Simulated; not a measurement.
**Geometry relaxation of H2**

The run: geometry relaxation of H2. Method and program: RKS PBE0-D4/def2-TZVP.

Figures and captions count atoms from 1; the log counts them from 0 in places.

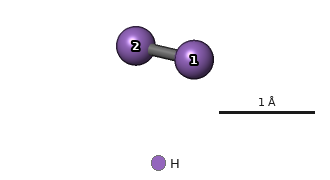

**Figure 1.** The input geometry (ball-and-stick view, seen at a tilt; atoms are numbered from 1 in the order of the input).

### Input file
```yaml
crystal:
  periodic: [false, false, false]
  atoms:
    - {symbol: H, position_ang: [1.737360, 1.607901, 0.988280]}
    - {symbol: H, position_ang: [1.747586, 1.902609, 1.674384]}
basis:
  gaussian: {orbitals: def2-TZVP}
hamiltonian: {xc: pbe0, dispersion: d4}
relax: {f_tol: 0.005, max_steps: 200}
```

Launch command:
```bash
dft run in.yaml --threads 2 --pin off --events-out ev --progress --plain --max-ram 4352MiB
```

### What the program printed
```
Functional definition: PBE0
  name "PBE0"
  cite "Adamo & Barone, J. Chem. Phys. 110, 6158 (1999) doi:10.1063/1.478522"
  cite "Perdew, Burke & Ernzerhof, Phys. Rev. Lett. 77, 3865 (1996) doi:10.1103/PhysRevLett.77.3865"
  parent pbe
  parameter a = 0.25
  parameter kappa = 0.804
  parameter beta = 0.06672455060314922
  exchange = (1 - a)*pbe_x(kappa = kappa, mu = beta*pi^2/3) + a*exact_x
  correlation = pbe_c(beta = beta)
88 factors; their error is unknown
mean field evaluation 1: about -31.7045 eV, gradient 5.0e0 eV
mean field evaluation 2: about -31.7888 eV, gradient 7.4e-1 eV
mean field evaluation 4: about -31.7886 eV, gradient 6.0e-2 eV
mean field evaluation 8: about -31.7886 eV, gradient 1.7e-5 eV
mean field -31.78864435 eV, -1.1682111327 hartree, gradient 1.7e-5 eV, S^2 0.000000; 0 other end points of the search recorded, 0 dependent functions left out
the calculation of the forces begins
reference -31.78866022 eV, -1.1682117158 hartree; 1, 1 occupied and 11, 11 virtual orbitals, 88 factors
relax step   1: F+E_penalty+E_count = -31.79025111 eV  Δ(F+E_penalty+E_count) = +0.000e0 eV  max|allowed force component| = 2.231e-2 eV/Å  Δτ_max = 0.0000 Å  (15 SCF iters, accepted)
these checks for a lower state are left out or cut short: starts, cluster_reference, orbital_swaps, neighbouring_geometries, increment
88 factors; their error is unknown
mean field -31.78865275 eV, -1.1682114414 hartree, gradient 4.7e-5 eV, S^2 0.000000; 0 other end points of the search recorded, 0 dependent functions left out
the calculation of the forces begins
reference -31.78866861 eV, -1.1682120243 hartree; 1, 1 occupied and 11, 11 virtual orbitals, 88 factors
relax step   2: F+E_penalty+E_count = -31.79025929 eV  Δ(F+E_penalty+E_count) = -8.180e-6 eV  max|allowed force component| = 5.652e-4 eV/Å  Δτ_max = 0.0003 Å  (12 SCF iters, accepted)
88 factors; their error is unknown
mean field evaluation 16: about -31.7887 eV, gradient 4.7e-5 eV
mean field -31.78865275 eV, -1.1682114414 hartree, gradient 4.7e-5 eV, S^2 0.000000; 1 other end points of the search recorded, 0 dependent functions left out
the calculation of the forces begins
reference -31.78866861 eV, -1.1682120243 hartree; 1, 1 occupied and 11, 11 virtual orbitals, 88 factors
Total energy: -31.79027516 eV, -1.1682710638 hartree
Atom 0 at     1.737364     1.608031     0.988582 Å, force     0.000008     0.000243     0.000565 eV/Å
Atom 1 at     1.747582     1.902479     1.674082 Å, force    -0.000008    -0.000243    -0.000565 eV/Å
Dipole moment:    -0.000000    -0.000000    -0.000000 e Å
```

### Trajectory as extended XYZ (Å, eV, eV/Å), 2 frames, from step=1 to step=2
```
2
Properties=species:S:1:pos:R:3:forces:R:3 step=1 energy=-31.79025
H     1.7374    1.6079    0.9883    0.0003   0.0096   0.0223
H     1.7476    1.9026    1.6744   -0.0003  -0.0096  -0.0223
2
Properties=species:S:1:pos:R:3:forces:R:3 step=2 energy=-31.79026
H     1.7374    1.6080    0.9886    0.0000   0.0002   0.0006
H     1.7476    1.9025    1.6741    0.0000  -0.0002  -0.0006
```

### Summary

- outcome: converged
- total energy: −31.7903 eV
- mean-field energy: −31.7887 eV
- dispersion energy: −0.0016 eV
- SCF solution under orbital rotations: stable
- largest force (length of the vector) at the end: 0.001 eV/Å
- dipole moment: 0.00 D
- hardware: 2 CPU threads, shared host
- peak memory: 0.34 GiB

Time and hardware: the PBE0-D4/def2-TZVP relaxation behind this (2 atoms in its input) took 0.15 s of wall time on 2 threads (processor not recorded). The program was a development build.
